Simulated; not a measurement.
# DyAsRuO: optical spectrum from first principles

Aim: the dielectric function of DyAsRuO, and the optical constants that follow from it.

Calculated with an electronic-structure code; DFT, PBE, plane-wave PAW, default files, scalar-relativistic, independent-particle optical response without local fields.

In doubt: a part-filled 4f shell, where there is one, can sit in one of many states, so energies may not be the lowest and differences between runs may mislead.

**1. The starting structure**

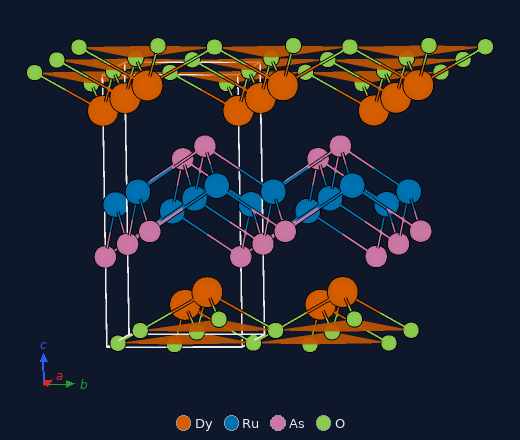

The starting structure, seen slightly off an axis (dysprosium orange, ruthenium blue, arsenic pink, oxygen green). 2×2×1 cells are drawn. Some periodic images of atoms are drawn too.

Structure file:

```cif
data_structure
_symmetry_space_group_name_H-M 'Pmmn:1'
_symmetry_Int_Tables_number 59
_cell_length_a 4.0079
_cell_length_b 4.0203
_cell_length_c 8.0048
_cell_angle_alpha 90.000
_cell_angle_beta 90.000
_cell_angle_gamma 90.000
_cell_volume 128.98
loop_
_atom_site_label
_atom_site_type_symbol
_atom_site_symmetry_multiplicity
_atom_site_Wyckoff_symbol
_atom_site_fract_x
_atom_site_fract_y
_atom_site_fract_z
_atom_site_occupancy
Dy1 Dy 2 a 0.00000 0.00000 0.86817 1
Ru1 Ru 2 b 0.00000 0.50000 0.49930 1
As1 As 2 a 0.00000 0.00000 0.33180 1
O1 O 2 b 0.00000 0.50000 0.00900 1
```

**2. Spectrum**

The spectrum is a sum over vertical transitions between filled and empty bands at the fixed density, so many empty bands are needed.

input.yaml

```yaml
crystal:
  lattice:
    - [4.00791, 0.0, 0.0]
    - [0.0, 4.02033, 0.0]
    - [0.0, 0.0, 8.00483]
  atoms:
    - { symbol: Dy, position: [0.0, 0.0, 0.86817], spin: 5.0 }
    - { symbol: Dy, position: [0.5, 0.5, 0.13183], spin: 5.0 }
    - { symbol: Ru, position: [0.0, 0.5, 0.4993], spin: 1.0 }
    - { symbol: Ru, position: [0.5, 0.0, 0.5007], spin: 1.0 }
    - { symbol: As, position: [0.0, 0.0, 0.3318] }
    - { symbol: As, position: [0.5, 0.5, 0.6682] }
    - { symbol: O, position: [0.0, 0.5, 0.009] }
    - { symbol: O, position: [0.5, 0.0, 0.991] }
magnetization:
  spin_polarized: true
kpoints:
  mp_grid: { grid: [6, 6, 3] }
scf:
  occupations: { method: fermi_dirac, width: 0.05 }
hamiltonian:
  xc: pbe
  pseudopotentials: { kind: paw }
output:
  optics:
    e_range: [0, 14]
    de: 0.05
    sigma: 0.1
    nscf_kmesh: { grid: [6, 6, 4] }
    bands: { spectra_wanted_up_to: 14 }
```

Run with:

```sh
$ dft run input.yaml --threads 4 --pin off --max-ram 8192MiB --backend cpu --events-out ev --progress --plain --runs-dir out
```

Numbers of over 12 decimals in the logs are rounded to 6 here.

What it wrote:

```text
Engine: dft, x86_64-unknown-linux-gnu
Pseudopotentials: kind: paw
Pseudopotential: Dy, paw, valence charge 20, recommended cutoff 420 eV (normal), Dy.paw
Pseudopotential: Ru, paw, valence charge 16, recommended cutoff 420 eV (normal), Ru.paw
Pseudopotential: As, paw, valence charge 15, recommended cutoff 420 eV (normal), As.paw
Pseudopotential: O, paw, valence charge 6, recommended cutoff 420 eV (normal), O.paw
Functional definition: PBE
  parameter kappa = 0.804
  parameter beta = 0.066725
  exchange = pbe_x(kappa = kappa, mu = beta*pi^2/3)
  correlation = pbe_c(beta = beta)
Crystal: 8 atoms, lattice volume = 128.983 Å³
Basis set: ecut = 420 eV, 2483 PW (Γ)
Bands: 76, of which v1, the nominal top of the filled ones, is band 57 counted from 1 (56 counted from 0)
Symmetry: 8 space group operations
Space group: Pmmn (ITA 59), of the structure as read, at distance tolerance 5.1e-5 Å
Magnetic group: BNS 59.405 (UNI 503), of the structure as read, at distance tolerance 5.1e-5 Å
k-points: 32 of 108
Non-local potential: Dy, projectors of the file, l = 0: 3, l = 1: 2, l = 2: 2, l = 3: 3
Non-local potential: Ru, projectors of the file, l = 0: 3, l = 1: 2, l = 2: 2, l = 3: 1
Non-local potential: As, projectors of the file, l = 0: 2, l = 1: 2, l = 2: 3, l = 3: 1
Non-local potential: O, projectors of the file, l = 0: 2, l = 1: 2, l = 2: 1
PAW form: soft (Blöchl's): semilocal exchange-correlation on the pseudo side does not see the compensation charge
PAW one-centre angular grid: Dy, 590 points (default); XC on 64 Gauss nodes
PAW one-centre angular grid: Ru, 590 points (default); XC on 64 Gauss nodes
PAW one-centre angular grid: As, 590 points (default); XC on 64 Gauss nodes
PAW one-centre angular grid: O, 110 points (default); XC on 64 Gauss nodes
Initial density: superposition of atomic densities (chi_scale 0.1, normalization cell, long waves kept (reshape's long-wave potential 0.04 eV rms))
Starting moments: Σ|m| = 12 μB on 4 of 8 sites
Initial wavefunctions: pseudopotential atomic-orbital guess
Functional: x = pbe(κ = 0.804, μ = 0.219515), c = pbe(β = 0.066725)
SCF iter   1: F=—  HF=-43835.754291 eV  |F-HF|=—  |Δ(HF+E_count)|=         —  Δρ=4.89e-2 (↑4.89e-2 ↓4.27e-2)  dr2=1.04e1  dr2_m=6.16e-1  M=9.525 μB ∫|m|=9.608 μB  β_m=0.30  ethr=3.10e-3  ⟨swp⟩=5.9  Hψ=16383  notcnv=0  defer=17
Mixer restart at iter 1: flushing history
preconditioner: auto → Kerker (q_TF=auto, 2.673 Å⁻¹)  [metal: Δε(μ)=0.009 eV  Ē_g=16.361 eV  σ=0.050 eV  W_gap=0.04  n_scr=38 (ndim 8)  ℏωp=31.7 eV  f_vac=0.000  D(μ)=16.53/eV (n_scr^D=240)]
spin=Collinear: Kerker preconditioning applied to the charge; magnetization (m = ρ↑ − ρ↓) channel mixes plain (no charge-response kernel on spin).
SCF iter   2: F=—  HF=-43825.836670 eV  |F-HF|=—  |Δ(HF+E_count)|=    9.92e0  Δρ=3.65e-2 (↑3.65e-2 ↓2.18e-2)  dr2=4.26e0  dr2_m=3.09e-1  M=9.538 μB ∫|m|=9.603 μB  β_m=0.44  ethr=3.10e-3  ⟨swp⟩=2.8  Hψ=7844  notcnv=0  defer=562
SCF iter   3: F=—  HF=-43823.638426 eV  |F-HF|=—  |Δ(HF+E_count)|=    2.20e0  Δρ=2.42e-2 (↑2.42e-2 ↓1.41e-2)  dr2=3.37e0  dr2_m=8.68e-2  M=9.588 μB ∫|m|=9.630 μB  β_m=0.72  ethr=3.10e-3  ⟨swp⟩=2.3  Hψ=6412  notcnv=0  defer=569
SCF iter   4: F=—  HF=-43824.824204 eV  |F-HF|=—  |Δ(HF+E_count)|=    1.19e0  Δρ=2.46e-2 (↑2.46e-2 ↓1.89e-2)  dr2=7.58e0  dr2_m=3.92e-2  M=9.312 μB ∫|m|=9.448 μB  β_m=0.61  ethr=2.96e-3  ⟨swp⟩=3.0  Hψ=7868  notcnv=0  defer=546  recentre
SCF iter   5: F=—  HF=-43823.657605 eV  |F-HF|=—  |Δ(HF+E_count)|=    1.17e0  Δρ=1.82e-2 (↑1.82e-2 ↓1.63e-2)  dr2=4.81e0  dr2_m=1.81e-2  M=9.326 μB ∫|m|=9.455 μB  β_m=0.69  ethr=2.96e-3  ⟨swp⟩=2.8  Hψ=6337  notcnv=0  defer=366
SCF iter   6: F=—  HF=-43818.914392 eV  |F-HF|=—  |Δ(HF+E_count)|=    4.74e0  Δρ=1.54e-2 (↑1.11e-2 ↓1.54e-2)  dr2=2.39e0  dr2_m=2.80e-2  M=9.293 μB ∫|m|=9.667 μB  β_m=0.63  ethr=2.96e-3  ⟨swp⟩=4.1  Hψ=10552  notcnv=0  defer=386
[...]
iteration 13: the lowest order of the open f orbitals that was found in this iteration's bands is taken; the next order that was found lies 42 meV over it there
[...]
SCF 1 converged in 34 iterations: F = -43824.408265 eV  dr2 = 7.01e-13
[...]
Symmetry: 4 space group operations
k-points: 40 of 108
[...]
Starting moments: Σ|m| = 12 μB on 4 of 8 sites; this step starts from the density that it was given
[...]
eigensolver tolerance schedule: the retry pair's looser diagonalisation over-reported the residual by 31190.35 of it (diagonalisation noise at 11.44 of the residual, at the tolerance the schedule requests for it); recorded, not acted on — ethr = c·dr2/N_el stays at c = 1.0e-1
[...]
spin=Collinear: Kerker preconditioning applied to the charge; magnetization (m = ρ↑ − ρ↓) channel mixes plain (no charge-response kernel on spin).
[...]
an SCF along what the orbitals of the run's state read of its open shells (or to have them read: on a GPU, or by another smearing), with 4 of the crystal's symmetry operations given up (40 k-points in place of 32), reached no lower state that the run goes on to. This is no proof of a minimum
[...]
eigensolver tolerance schedule: the retry pair's looser diagonalisation over-reported the residual by 33091.93 of it (diagonalisation noise at an unbounded share of the residual, at the tolerance the schedule requests for it); recorded, not acted on — ethr = c·dr2/N_el stays at c = 1.0e-1
spin=Collinear: Kerker preconditioning applied to the charge; magnetization (m = ρ↑ − ρ↓) channel mixes plain (no charge-response kernel on spin).
[...]
an SCF along what the orbitals of the run's state read of its open shells (or to have them read: on a GPU, or by another smearing), with 4 of the crystal's symmetry operations given up (40 k-points in place of 32), reached no lower state that the run goes on to. This is no proof of a minimum
NSCF: frozen V_eff on 48 k-points
output.optics: what the bands over the 115 summed would add to eps1, eps2 and the energy-loss function is held between a lower and an upper bound (8 Lanczos steps). eps1, eps2 and their loss function (loss_summed_bands) are given on every row as the summed bands alone make them. Along an axis, on a row where the two bounds hold the loss function to about 1 % of the greater of itself and 0.5 % of |1/eps|, its cell (loss_completed) is given, with the completed eps1 and eps2 that it is formed of (a cell that is left empty reads nan in the table and null in the record). The two bounds hold it so along every axis on all 280 rows up to 14.000 eV. [rest of the remark cut]
SCF converged after 34 iterations
Magnetization: 9.7713 μB (61.8857 up, 52.1143 down)
Absolute magnetization: 9.8173 μB (∫|ρ↑−ρ↓|, with the PAW one-centre terms)
Spin contamination: 0.1038 ħ² per cell (⟨S²⟩ above its minimum at these occupations)
Per-site moments (μB) at R_I (Å): [(4.727454, 0.920770), (4.727454, 0.920770), (0.025771, 0.996726), (0.025771, 0.996726), (0.00289797, 0.996726), (0.00289797, 0.996726), (0.040237, 0.920770), (0.040237, 0.920770)]
Free energy (F): -43824.408265 eV
Harris-Foulkes:  -43824.408265 eV  (|F-HF|=1.46e-11)
Internal energy: -43824.350776 eV  (E = F + TS)
E sigma→0 (E₀):  -43824.379521 eV
Entropy (-TS):   -0.057489 eV (-7.186 meV/atom)
Fermi energy:    15.360616 eV
--- Per-component energies (eV) ---
  E_band       = -478.447371
  E_kinetic    = 2340.842004
  E_local      = -13154.279528  (includes V_loc(G=0)·N_el)
  E_nonlocal   = 974.428753
  E_hartree    = 5662.123391
  E_xc         = -1063.221171
  E_vxc        = -1259.267920  (∫ρ·V_xc dr)
  E_paw        = -24718.502557  (= ΣΔE_a)
  E_vpaw       = -704.422009  (= ΣTr[D̂ρ^β])
  E_aug_tail   = 0.004550  (compensation charges beyond the density's cutoff)
  E_ewald      = -13865.746219
  E_smearing   = -0.057489  (= −TS)
  E_closure    = 0.000000  (closes the sum)
  Σ components = -43824.408265   (vs F -43824.408265, Δ=0.00e0)
--- Band table (eV; the first three rows and the last of 64) ---
  k-point 0 ↑: bands = [... 53 lower, 12.7634, 12.7751, 13.2240, 13.2705, 14.2602, 15.0824, 15.6522, 15.7036, ... 15 higher]
  k-point 1 ↑: bands = [... 53 lower, 12.7407, 12.7553, 13.2543, 13.3142, 14.4080, 15.1637, 15.6512, 15.7520, ... 15 higher]
  k-point 2 ↑: bands = [... 53 lower, 12.6253, 12.6296, 13.0838, 13.2024, 14.2254, 15.0035, 15.0847, 15.2881, ... 15 higher]
  k-point 31 ↓: bands = [... 53 lower, 15.1089, 15.6666, 15.6666, 15.7606, 15.7606, 16.0871, 16.0871, 16.3257, ... 15 higher]
```

Run time: 44 min. Hardware: 4 threads of Intel Xeon at 2.50GHz (Skylake/Cascade Lake), shared host; peak memory 5.7 GiB; 89 min of CPU time.

Reading the cycles: dr2 is the Hartree energy of the density residual (eV), the measure of convergence; HF is the Harris–Foulkes estimate of the energy, which meets the free energy F at convergence.

Read-outs, printed or worked out from the files:

```
magnetization                                                : 9.771 μB
absolute magnetization                                       : 9.817 μB
site moments                                                 : 4.727, 4.727, 0.02577, 0.02577, 0.002898, 0.002898, 0.04024, 0.04024 μB
main peak of the optical conductivity above 1 eV, first axis : 7.912 eV
Drude plasma energy, first axis                              : 3.106 eV
bands summed                                                 : 115
spectra valid up to                                          : 23.27 eV
program's estimate of the k-sum error in Im epsilon          : 0.09 %
electrons in the f-sum                                       : 57.95
```

The Im ε has structure finer than the step of the table below, so its rows give means over 1 eV, whole bins alone (the curve runs from 0.3 to 14 eV). Peaks (eV: height): E ∥ x 2.3: 19.6, 4.5: 8.7, 7.9: 8.09; E ∥ y 2.1: 17.8, 4.5: 8.43, 7.9: 7.73; E ∥ z 1.1: 6.62, 2.1: 11.8, 5.6: 16.5.

The Im ε by photon energy; means over each step:

```csv
photon energy (eV),E ∥ x,E ∥ y,E ∥ z
1,12.7,12.3,4.84
2,15.7,14.4,9.12
3,12.8,13.6,5.00
4,6.94,7.10,3.42
5,5.31,5.08,10.4
6,4.40,4.55,11.8
7,6.34,6.08,6.97
8,7.51,7.12,4.75
9,5.65,5.56,4.44
10,4.79,4.83,3.94
11,3.15,3.01,2.96
12,2.16,1.95,2.34
13,1.94,1.79,2.03
```

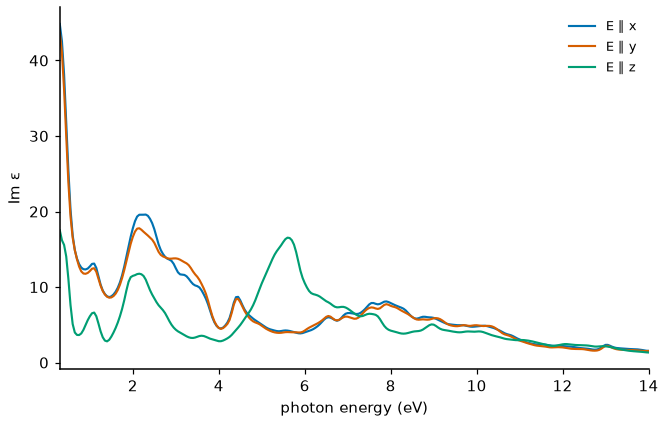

Im ε against photon energy.

The Re ε by photon energy:

```csv
photon energy (eV),E ∥ x,E ∥ y,E ∥ z
1,3.44,3.17,11.6
2,12.7,11.7,11.0
3,-0.00204,2.22,4.29
4,0.274,-0.421,7.90
5,0.471,0.389,11.8
6,3.18,3.39,-1.62
7,3.29,2.65,-0.890
8,0.492,0.655,-1.20
9,-0.827,-0.363,-0.255
10,-1.01,-1.06,-0.539
11,-2.06,-2.05,-0.737
12,-1.07,-1.04,-0.355
13,-0.393,-0.269,-0.581
14,-0.489,-0.237,-0.286
```

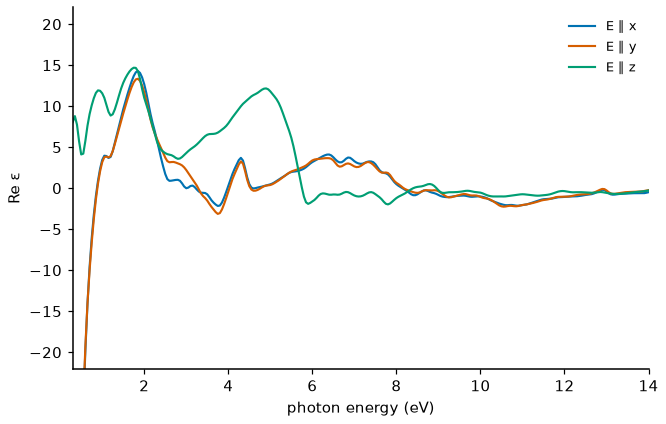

Re ε, plotted against photon energy. Below 1 eV the curve runs off the scale.

Refractive index n and extinction k against photon energy:

```csv
photon energy (eV),"n, E ∥ x","k, E ∥ x","n, E ∥ y","k, E ∥ y"
2,4.15,2.14,4.00,2.08
4,1.56,1.47,1.44,1.58
6,2.04,0.982,2.10,1.01
8,2.05,1.92,2.02,1.86
10,1.39,1.72,1.41,1.75
12,0.826,1.32,0.781,1.28
14,0.753,1.03,0.811,0.946
```

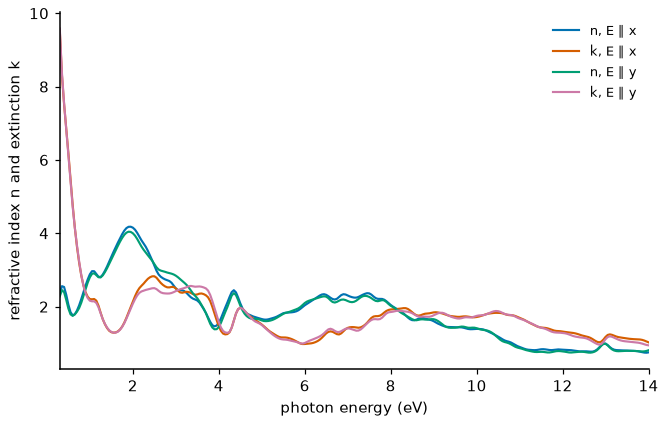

Refractive index n and extinction k against photon energy.

Values under 1 per cm are given as 1. Table of absorption coefficient by photon energy:

```csv
photon energy (eV),E ∥ x (1/cm),E ∥ y (1/cm),E ∥ z (1/cm)
1.00,2.2e5,2.2e5,88426
2.00,4.3e5,4.2e5,3.2e5
3.00,7.6e5,7.4e5,2.9e5
4.00,6.0e5,6.4e5,2.0e5
5.00,7.7e5,7.6e5,7.2e5
6.00,6.0e5,6.1e5,1.5e6
7.00,1.0e6,1.0e6,1.4e6
8.00,1.6e6,1.5e6,1.4e6
9.00,1.7e6,1.6e6,1.5e6
10.00,1.7e6,1.8e6,1.6e6
11.00,1.9e6,1.9e6,1.5e6
12.00,1.6e6,1.6e6,1.4e6
13.00,1.5e6,1.5e6,1.6e6
14.00,1.5e6,1.3e6,1.3e6
```

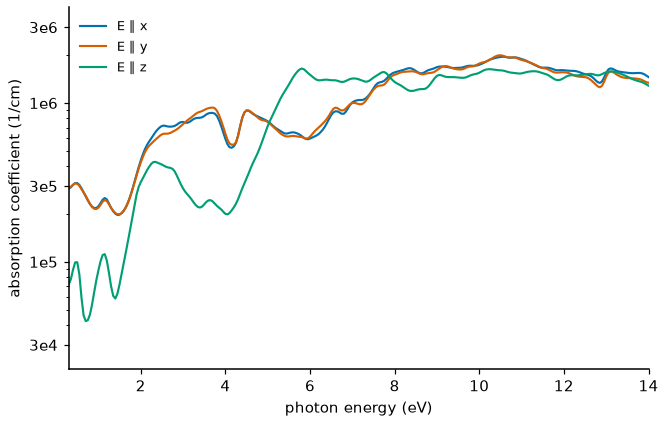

Absorption coefficient, plotted against photon energy.

The reflectivity at normal incidence has structure finer than the step of the table below, so its rows give means over 1 eV, whole bins alone (the curve runs from 0.3 to 14 eV). Peaks (eV: height): E ∥ x 2.5: 50.1, 4.5: 37.7, 8.3: 38.5, 10.9: 44.5, 13.2: 31.1; E ∥ y 3.8: 48.8, 4.5: 37.8, 10.9: 45.3, 13.2: 29.8; E ∥ z 1.0: 33.5, 1.9: 39.7, 5.8: 50.0, 7.8: 42.1, 10.3: 34.1, 13.2: 30.1.

Table of reflectivity at normal incidence by photon energy; means over each step:

```csv
photon energy (eV),E ∥ x (%),E ∥ y (%),E ∥ z (%)
1,49.0,48.8,30.4
2,44.9,43.3,37.4
3,45.9,45.5,24.6
4,35.4,37.5,25.6
5,28.9,28.5,38.4
6,21.7,22.1,45.4
7,28.1,27.6,38.6
8,36.2,34.8,35.3
9,36.2,35.3,29.9
10,37.2,37.1,31.9
11,42.7,43.9,32.0
12,35.4,35.3,27.5
13,28.6,26.9,28.3
```

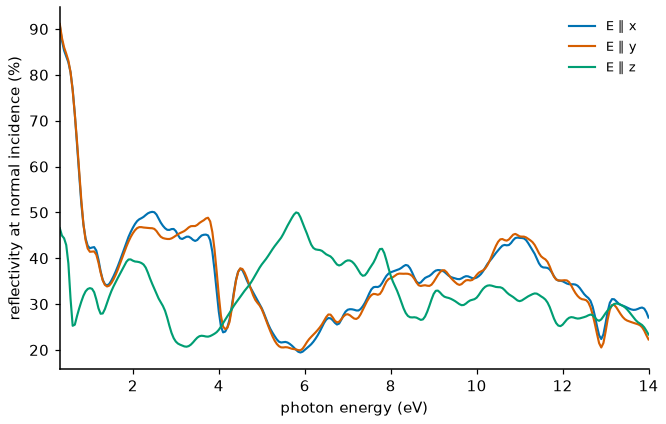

Reflectivity at normal incidence, plotted against photon energy.

Optical constants at common wavelengths, from n + ik = √ε:

```csv
wavelength (nm),n x,k x,R (%) x,1/α x,n y,k y,R (%) y,1/α y
1550,2.20,2.852,52.1,43 nm,2.11,2.865,52.8,43 nm
800,3.49,1.290,36.1,49 nm,3.41,1.290,35.4,49 nm
633,4.18,2.018,45.9,25 nm,4.03,1.970,44.8,26 nm
405,2.45,2.426,44.9,13 nm,2.79,2.457,45.3,13 nm
308,1.62,1.403,26.7,17 nm,1.50,1.506,29.6,16 nm
248,1.66,1.514,29.1,13 nm,1.62,1.500,28.9,13 nm
193,2.34,1.183,25.4,13 nm,2.28,1.249,25.9,12 nm
```

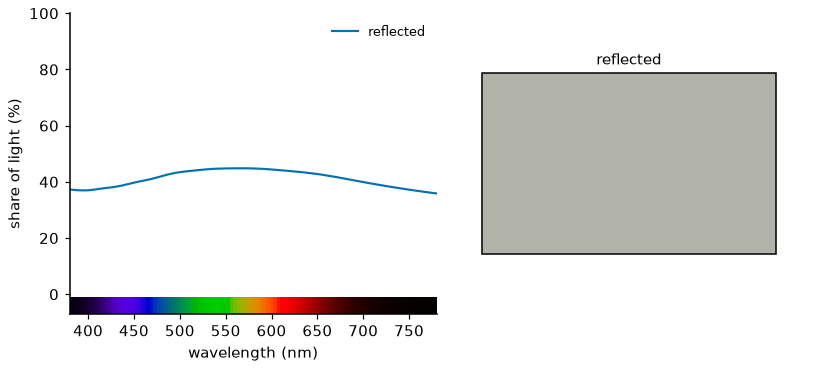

Light reflected across the visible range, with the colour that it makes of daylight (sRGB).

A polished face would reflect 44 % of daylight and look light grey (CIE x = 0.319, y = 0.343 under D65).

**3. What came out**

| Property | Result |
| --- | --- |
| main peak of the optical conductivity above 1 eV, first axis | 7.91 eV |
| Drude plasma energy, first axis | 3.11 eV |

In words: At this level (PBE, independent particles) DyAsRuO is a metal with a Drude plasma energy of 3.1 eV along x, 3.1 eV along y and 0.5 eV along z; it reflects 49 % at 550 nm for E ∥ x. Along x the bare Drude plasma energy is 3.1 eV; Re ε first rises through zero at 0.88 eV, far lower, because interband transitions screen the carriers. Im ε is 12 there, so the loss peak at that energy is weak. A polished face would reflect 44 % of daylight and look light grey (CIE x = 0.319, y = 0.343 under D65). In the base run ε includes the program's bounded estimate of what the bands above those summed add. The carriers' part of the response depends strongly on the k-mesh. Open f shells are treated without a Hubbard term, which puts f bands too near the Fermi level. Spin-orbit coupling is left out although heavy atoms are present. The magnetic state comes from one start and need not be the lowest. The Fermi-Dirac width of 0.05 eV acts as an electron temperature of 580 K in the carriers' term.

[Logs are printed without paths, hosts, clocks, repeated set-up lines and the standing remarks that a program may print on its own settings, such as how far it seeks lower states.]

[Hosts, paths, dates, database ids (printed as entryN), source tags and the programs' standing remarks are cut or masked in the printed files.]
